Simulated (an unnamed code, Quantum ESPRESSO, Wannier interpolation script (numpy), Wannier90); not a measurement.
# FeB: intrinsic Hall effects, part 3 of 3

Aim: the intrinsic anomalous Hall and Nernst conductivities of FeB, and how far they are converged.

Quantum ESPRESSO and Wannier90; PBE, plane waves, spinors with spin–orbit coupling; Wannier interpolation.

So far. Step 2 (SCF on spinors): The run ends ferromagnetic, in the typed pattern.

**9. Interpolation on dense meshes**

Level of this step: Wannier interpolation of PBE plane-wave DFT on spinors with spin-orbit coupling, PseudoDojo norm-conserving fully relativistic potentials; rigid bands, intrinsic parts; majority spin along the axis (Wannier interpolation script (numpy)).

The Berry curvature peaks sharply where spin–orbit coupling splits states near the Fermi energy, so the sum is repeated on finer meshes, and a temperature smooths the occupation step.

A script takes Wannier90's subspace and gauge as they are, with no iterations of its own, and reads the exact spin matrices. Pairs of states closer than 0.02 eV are damped in the spin and orbital sums (the key broadening serves the optics alone). Meshes are rounded to multiples of the Wannier mesh, and the results are averaged over the point group, which imposes its zeros and equalities. Vectors are given as (σ_yz, σ_zx, σ_xy). The axis is that of the majority spin, which the programs print as a positive magnetization (up less down electrons); the magnetic moment of electrons points against their spin, so papers that count along it give the other sign.

Input file berry.in:

```
seed = w
model = wannier90
reduce_mesh = true
fermi_energy = 18.45603
temperature = 300
threads = 4
electrons = 22
moments = 0.000 0.000 1.648  0.000 -0.000 1.648  0.000 0.000 -0.042  0.000 -0.000 -0.042
meshes = 15 15 15  30 30 30  45 45 45
outer_window = 4.3 70.07
frozen_window = 4.3 21.46
broadening = 0.05
plane = -0.5 -0.5 -0.0  1 0 0  0 1 0
plane_points = 61
node_window = 0.2
node_mesh = 10
```

Run with:

```console
$ python berry.py berry.in
```

Output:

```text
Wannier interpolation of Berry-phase quantities

 bands 106, functions 52, k-points 125 (5 5 5), neighbours 8
 states in the outer window: 92 to 105; frozen: 27 to 29
 subspace: Omega_I = 25.7497 A^2 [...]; least singular value of the projections 2.66e-01; [...]; share on the trial orbitals 0.9866
 total spread 47.2030 A^2
   n      centre (A)                     spread (A^2)
   1    1.4525   -2.6975    2.1906     1.5959
   2    1.4525   -2.6989    2.1906     1.6076
   3    1.4525   -2.7227    2.1906     1.5236
   4    1.4525   -2.7215    2.1906     1.5481
   5    1.4525   -2.7111    2.1906     1.5181
   6    1.4525   -2.7174    2.1906     1.5436
[...]
sums are averaged over 8 operations of the point group (4 with time reversal)
 Fermi level of the model for 22 electrons at 300 K: 18.4725 eV (+16 meV from the typed one)
 model ready after 15 s

 anomalous Hall conductivity at the Fermi level (S/cm)
   mesh            T = 0: yz          zx          xy    |  T: yz          zx          xy       seconds   points summed
   15   15   15          0.0         0.0      -406.0  |         0.0         0.0      -400.6       6.9      3375
   30   30   30          0.0         0.0      -468.1  |         0.0         0.0      -372.3      12.4      6500
   45   45   45          0.0         0.0      -303.6  |         0.0         0.0      -325.1      28.9     15625
 mesh 15 15 15: spin Hall z:xy x:yz y:zx     -87.6     451.6      26.2; orbital    3131.6    2449.7    2623.5; Nernst   0.000   0.000  -0.253
 mesh 30 30 30: spin Hall z:xy x:yz y:zx     -59.8     487.0      97.7; orbital    3154.0    2214.2    3094.8; Nernst   0.000   0.000   0.679
 mesh 45 45 45: spin Hall z:xy x:yz y:zx     -52.9     443.1     113.1; orbital    3163.9    2149.4    2983.4; Nernst   0.000   0.000   0.262
 largest part removed by the averaging on the shifted mesh 15 15 15 (noise of model and mesh): ahc 11, shc 147, ohc 50

 at the Fermi level, T = 300 K: states below 22.000, density of states 2.413 /eV a cell
 anomalous Nernst conductivity yz zx xy (A/(m K)):     0.000     0.000     0.262
 plasma energies xx yy zz (eV):    4.930    4.728    5.770
 spin moment of the model (muB):    0.000    0.000    3.259
 orbital moment about the atoms (muB):   0.0000   0.0000   0.0674
 spin Hall conductivity ((hbar/e) S/cm); rows current, columns field
   x         0.0        0.0        0.0
             0.0        0.0      443.1
             0.0      333.8        0.0
   y         0.0        0.0     -431.0
             0.0        0.0        0.0
           113.1        0.0        0.0
   z         0.0      -52.9        0.0
            21.5        0.0        0.0
             0.0        0.0        0.0
 orbital (atom-centred) Hall conductivity ((hbar/e) S/cm); rows current, columns field
   x         0.0        0.0        0.0
             0.0        0.0     2149.4
             0.0    -2004.7        0.0
   y         0.0        0.0    -2275.0
             0.0        0.0        0.0
          2983.4        0.0        0.0
   z         0.0     3163.9        0.0
         -1533.2        0.0        0.0
             0.0        0.0        0.0
[...]
curvature map on 61 x 61 points: largest |Omega| x y z (A^2)        0.0        0.0        4.1

 touching points of neighbouring bands within 0.2 eV: 33 found (31 s; the search isn't exhaustive)
    k (fractional)              lower band  E-EF (eV)  Chern number
   0.0000  -0.5000   0.3086       21       0.108 line or unresolved
   0.5000   0.0000   0.3086       21       0.108 line or unresolved
  -0.4092  -0.3748   0.1722       23       0.051 line or unresolved
   0.5000   0.0000  -0.3086       21       0.108 line or unresolved
   0.0000   0.5000  -0.3086       21       0.108 line or unresolved
   0.2242  -0.2370   0.0000       23      -0.003 line or unresolved
  -0.2370   0.2242   0.0000       23      -0.003 line or unresolved
   0.2941  -0.4740   0.1545       23       0.123 line or unresolved
  -0.4740   0.2941   0.1545       23       0.123 line or unresolved
   0.4486  -0.3102   0.0000       23       0.179 line or unresolved
  -0.3102   0.4486   0.0000       23       0.179 line or unresolved
  -0.1928   0.1928  -0.5000       21      -0.056 line or unresolved
   0.1928  -0.1928  -0.5000       21      -0.056 line or unresolved
  -0.1036  -0.1036  -0.1583       22      -0.143 line or unresolved
  -0.2321   0.2288   0.0000       23      -0.009 line or unresolved
   0.2288  -0.2321   0.0000       23      -0.009 line or unresolved
  -0.3604   0.2992   0.0000       23       0.128 line or unresolved
   0.2992  -0.3604   0.0000       23       0.128 line or unresolved
  -0.2269   0.2340   0.0000       23      -0.007 line or unresolved
   0.2340  -0.2269   0.0000       23      -0.007 line or unresolved
  -0.3783   0.2620  -0.1766       23      -0.029       -1
   0.2620  -0.3783  -0.1766       23      -0.029       -1
  -0.2570   0.2062   0.0000       23       0.078 line or unresolved
   0.2062  -0.2570   0.0000       23       0.078 line or unresolved
   0.3783  -0.2620  -0.1766       23      -0.029       -1
  -0.2620   0.3783  -0.1766       23      -0.029       -1
  -0.5000  -0.5000  -0.3734       24      -0.150 line or unresolved
  -0.3835  -0.3835  -0.2038       22       0.072 line or unresolved
  -0.2089   0.2089  -0.5000       23      -0.066 line or unresolved
   0.2089  -0.2089  -0.5000       23      -0.066 line or unresolved
   0.1256   0.1256  -0.1848       23       0.195 line or unresolved
   0.2950  -0.4753  -0.1543       23       0.122 line or unresolved
  -0.1512  -0.1512   0.0896       23       0.100 line or unresolved

 done after 112 s
```

The job ended after 1.9 min (4 threads of Arm Neoverse V1, shared host; peak memory 1 GiB; 4.5 min of CPU time).

The model follows the run's bands within 1.5 eV of the Fermi energy to 7.9 meV r.m.s. and 63 meV at worst, inside the 50 and 400 meV that were set as limits.

On the meshes from coarse to fine the Hall conductivity along the spin axis at 300 K reads -401, -372 and -325 S/cm. The last step changes it by about 15 %, so the sum is not converged.

On the meshes from coarse to fine the spin Hall component z:xy at 300 K reads -88, -60 and -53 (hbar/e) S/cm. The last step changes it by about 13 %, so the sum is not converged.

T = 300 K, mesh [45, 45, 45]. Anomalous Hall conductivity, xy against shift of the Fermi energy, zero at the neutral filling:

```csv
shift of the Fermi energy (eV),"anomalous Hall conductivity, xy (S/cm)"
-1.4,-1254
-1.2,-1700
-1.0,-562
-0.8,-334
-0.6,-489
-0.4,-333
-0.2,-270
0.0,-325
0.2,-572
0.4,-219
0.6,-341
0.8,-150
1.0,-90.4
1.2,-191
1.4,-353
```

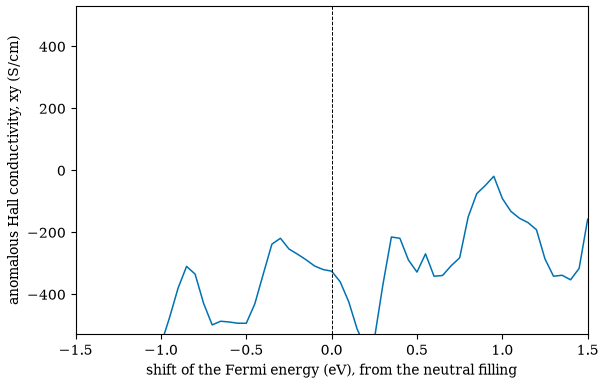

Anomalous Hall conductivity, xy against shift of the Fermi energy.

T = 300 K, mesh [45, 45, 45]. Spin Hall conductivity, z:xy against shift of the Fermi energy, zero at the neutral filling:

```csv
shift of the Fermi energy (eV),"spin Hall conductivity, z:xy ((hbar/e) S/cm)"
-1.4,-381
-1.2,-578
-1.0,-90.1
-0.8,23.7
-0.6,13.4
-0.4,77.6
-0.2,-10.8
0.0,-52.9
0.2,-53.4
0.4,106
0.6,149
0.8,125
1.0,190
1.2,167
1.4,276
```

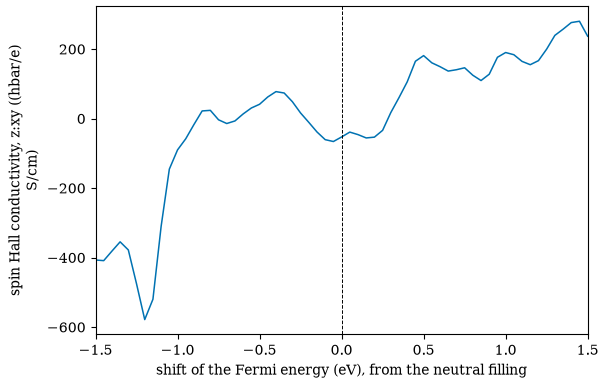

Spin Hall conductivity, z:xy, plotted against shift of the Fermi energy.

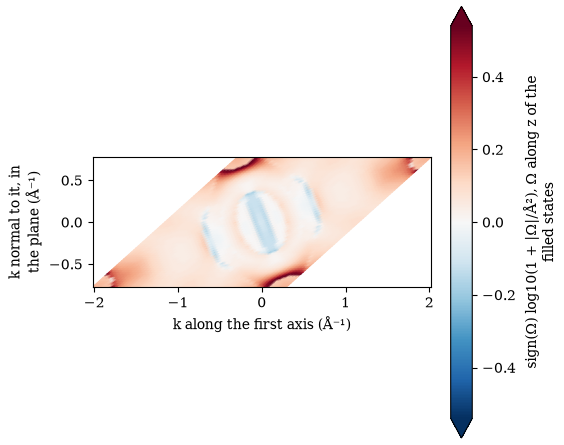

Sign(Ω) log10(1 + |Ω|/Å²), Ω along z of the filled states over k along [1.0, 0.0, 0.0] and k along [0.0, 1.0, 0.0].

Touching points found near the Fermi energy:

```csv
k1,k2,k3,lower band of the model,E - EF (eV),Chern number (0: line or unresolved)
0,-0.5,0.3086,21,0.108,0
0.5,0,0.3086,21,0.108,0
-0.4092,-0.3748,0.1722,23,0.051,0
0.5,0,-0.3086,21,0.108,0
0,0.5,-0.3086,21,0.108,0
0.2242,-0.237,0,23,-0.003,0
-0.237,0.2242,0,23,-0.003,0
0.2941,-0.474,0.1545,23,0.123,0
-0.474,0.2941,0.1545,23,0.123,0
0.4486,-0.3102,0,23,0.179,0
-0.3102,0.4486,0,23,0.179,0
-0.1928,0.1928,-0.5,21,-0.056,0
0.1928,-0.1928,-0.5,21,-0.056,0
-0.1036,-0.1036,-0.1583,22,-0.143,0
-0.2321,0.2288,0,23,-0.009,0
0.2288,-0.2321,0,23,-0.009,0
-0.3604,0.2992,0,23,0.128,0
0.2992,-0.3604,0,23,0.128,0
-0.2269,0.234,0,23,-0.007,0
0.234,-0.2269,0,23,-0.007,0
-0.3783,0.262,-0.1766,23,-0.029,-1
0.262,-0.3783,-0.1766,23,-0.029,-1
-0.257,0.2062,0,23,0.078,0
0.2062,-0.257,0,23,0.078,0
0.3783,-0.262,-0.1766,23,-0.029,-1
-0.262,0.3783,-0.1766,23,-0.029,-1
-0.5,-0.5,-0.3734,24,-0.15,0
-0.3835,-0.3835,-0.2038,22,0.072,0
-0.2089,0.2089,-0.5,23,-0.066,0
0.2089,-0.2089,-0.5,23,-0.066,0
0.1256,0.1256,-0.1848,23,0.195,0
0.295,-0.4753,-0.1543,23,0.122,0
-0.1512,-0.1512,0.0896,23,0.1,0
```

Lorentzian half width 0.05 eV; sound only where both levels lie in the frozen window. Table of interband conductivity by photon energy:

```csv
photon energy (eV),Re xx (S/cm),Re yy (S/cm),Re zz (S/cm),Re xy (S/cm),Im xy (S/cm)
0.000,2098,2018,3537,-263,0
0.500,3419,2896,1338,-111,-85
1.000,3346,4048,2213,-31,-64
1.500,5510,5306,2806,-33,-87
2.000,5815,4866,3433,-102,5
2.500,5939,4526,4152,-133,-63
3.000,6580,4419,4203,-67,-136
3.500,6048,4574,4844,-54,-84
4.000,4541,5872,5859,-13,-75
4.500,4074,7032,5580,5,-87
5.000,5882,7329,5688,-4,-78
5.500,7019,6891,4816,33,-75
6.000,6374,6294,4643,33,-95
```

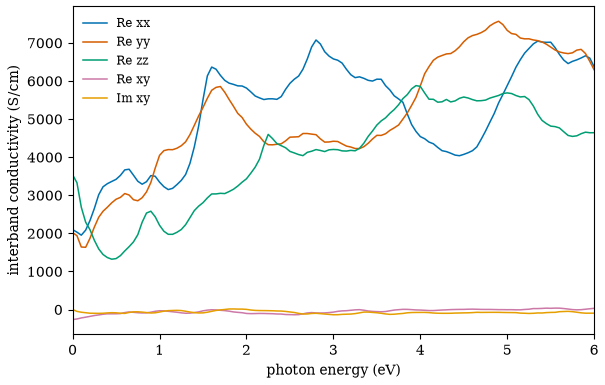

Interband conductivity against photon energy.

**10. Spin Hall conductivity by postw90**

postw90 gives one component by its own formula, as a check of size and sign.

Input file w.win:

```
(the same file with)
berry = true
berry_task = shc
shc_method = qiao
berry_kmesh = 15 15 15
shc_alpha = 1
shc_beta = 2
shc_gamma = 3
kubo_adpt_smr = false
kubo_smr_fixed_en_width = 0.1
fermi_energy_min = 17.4560
fermi_energy_max = 19.4560
fermi_energy_step = 0.1
```

Run with:

```console
$ OMP_NUM_THREADS=1 mpirun -n 4 postw90.x w > shc.out
```

Output:

```text
[excerpt: banners, tables of k-points and intermediate centres left out]
                                    SYSTEM
                                    ------
                              Lattice Vectors (Ang)
                    a_1     1.452451  -3.791895   0.000000
                    a_2     1.452451   3.791895   0.000000
                    a_3     0.000000   0.000000   2.920771
                   Unit Cell Volume:      32.17254  (Ang^3)
                        Reciprocal-Space Vectors (Ang^-1)
                    b_1     2.162959  -0.828502   0.000000
                    b_2     2.162959   0.828502  -0.000000
                    b_3    -0.000000   0.000000   2.151208
 *----------------------------------------------------------------------------*
 |   Site       Fractional Coordinate          Cartesian Coordinate (Ang)     |
 +----------------------------------------------------------------------------+
 | fe   1   0.85423   0.14577   0.75000   |    1.45245  -2.68641   2.19058    |
 | fe   2   0.14577   0.85423   0.25000   |    1.45245   2.68641   0.73019    |
 | b    1   0.56661   0.43339   0.75000   |    1.45245  -0.50515   2.19058    |
 | b    2   0.43339   0.56661   0.25000   |    1.45245   0.50515   0.73019    |
 *----------------------------------------------------------------------------*
 *-------------------------------- POSTW90 -----------------------------------*
 |  Number of Wannier Functions               :                52             |
 |  Number of electrons per state             :                 1             |
 |  Scissor shift applied to conduction bands :             0.000             |
 |  Number of valence bands                   :       not defined             |
 |  Fermi energy     :      21 steps from   17.456 to   19.456 eV             |
[... cut ...]
 +----------------------------------------------------------------------------+
 | Completeness relation is fully satisfied [Eq. (B1), PRB 56, 12847 (1997)]  |
 +----------------------------------------------------------------------------+
 |                  b_k Vectors (Ang^-1) and Weights (Ang^2)                  |
 |                  ----------------------------------------                  |
 |            No.         b_k(x)      b_k(y)      b_k(z)        w_b           |
 |            ---        --------------------------------     --------        |
 +----------------------------------------------------------------------------+
 |                           b_k Directions (Ang^-1)                          |
 |                           -----------------------                          |
 |            No.           x           y           z                         |
 |            ---        --------------------------------                     |
 +----------------------------------------------------------------------------+
 Reading restart information from file w.chk :
 written on   at 20:46:58 ... done
 Reading overlaps from w.mmn in get_AA_R
 Reading spin matrices from w.spn in get_SS_R : Created
 Reading spin matrices from w.spn in get_SHC_R : Created
 Reading overlaps from w.mmn in get_SHC_R
 Properties calculated in module  b e r r y
   * Spin Hall Conductivity
     Qiao's SHC (Phys.Rev.B 98.214402)
     Fermi energy scan
 Calculation started
   k-points       wall      diff
 Interpolation grid: 15 15 15
 Using fixed smearing
       fixed smearing width    0.100 eV
 Output data files related to Spin Hall conductivity:
   * w-shc-fermiscan.dat
 All done: postw90 exiting
```

T = 0 K, mesh [15, 15, 15]. The spin Hall conductivity, z:xy by shift of the Fermi energy, zero at the Fermi energy typed for the model:

```csv
shift of the Fermi energy (eV),"spin Hall conductivity, z:xy ((hbar/e) S/cm)"
-1.000,-137
-0.900,-51.1
-0.800,27
-0.700,-18.6
-0.600,-38.9
-0.500,-7.9
-0.400,1.7
-0.300,4.8
-0.200,-36.8
-0.100,-26.4
0.000,-45.8
0.100,4.4
0.200,126
0.300,10.5
0.400,51.9
0.500,32.9
0.600,62.2
0.700,62.6
0.800,47.3
0.900,91.7
1.000,125
```

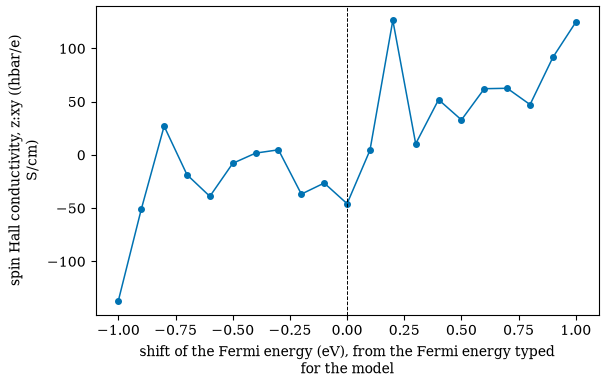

Spin Hall conductivity, z:xy against shift of the Fermi energy.

The scan is centred on the Fermi energy typed for the model. At zero temperature and on this coarse mesh it is a rough check: at zero shift it gives -45.8, and the dense sum at 300 K gave -52.9 for this component. The two also damp close pairs of states differently (0.1 and 0.02 eV), which matters where spin–orbit splittings are that small.

**11. Summary of results**

- state: ferromagnetic
- anomalous Hall conductivity at 300 K (yz, zx, xy): 0, 0, -325 S/cm
- anomalous Nernst conductivity at 300 K: 0, 0, 0.26 A/(m K), in doubt
- spin Hall conductivity z:xy (spin:current,field) at 300 K: -53 (hbar/e) S/cm
- Wannier functions: 52, miss along the path 7.9 meV r.m.s. near the Fermi energy

What this shows: At 300 K the intrinsic Hall conductivity along the spin axis is -325 S/cm (in doubt, see below). The spin Hall conductivity z:xy is -53 (hbar/e) S/cm (in doubt, see below). In doubt: the Hall value (not converged in the mesh), the Nernst value (not converged in the mesh) and the spin Hall value (not converged in the mesh; on the coarsest mesh the averaging over the point group removed a part that isn't small against it). A shift of the Fermi energy by ±0.1 eV moves the largest component between -424 and -308 S/cm. The curvature on the map reaches about 4.1 Å². The search found 4 touching points with a Chern number within 0.2 eV of the Fermi energy; their charges sum to -4, so the list is not whole. In the results only the spin Hall component with the spin along the moments is given; where spin–orbit splittings are small, it also hangs on the damping of close pairs (0.02 eV here). Only the intrinsic part is computed; wherever there are carriers, scattering adds side-jump and skew parts of either sign. The typed magnetic state was kept; it was not shown to be the lowest, and a real sample may order otherwise. The cell comes from a database of computed structures and need not be a phase that has been made.

[Logs and program files are shortened in this print: banners, set-up blocks, solver, clock and traceback lines can be left out without a mark of their own.]

[Logs are printed without paths, hosts, clocks, repeated set-up lines and the standing remarks that a program may print on its own settings, such as how far it seeks lower states.]

[Hosts, paths, dates, database ids (printed as entryN), source tags and the programs' standing remarks are cut or masked in the printed files.]

[Where a cell is said to come from a database of computed structures, the database is the Materials Project.]

[Lattice constants of own cells that a recipe calls measured were typed without a cited source.]

[This study's Quantum ESPRESSO runs used version 7.5.]
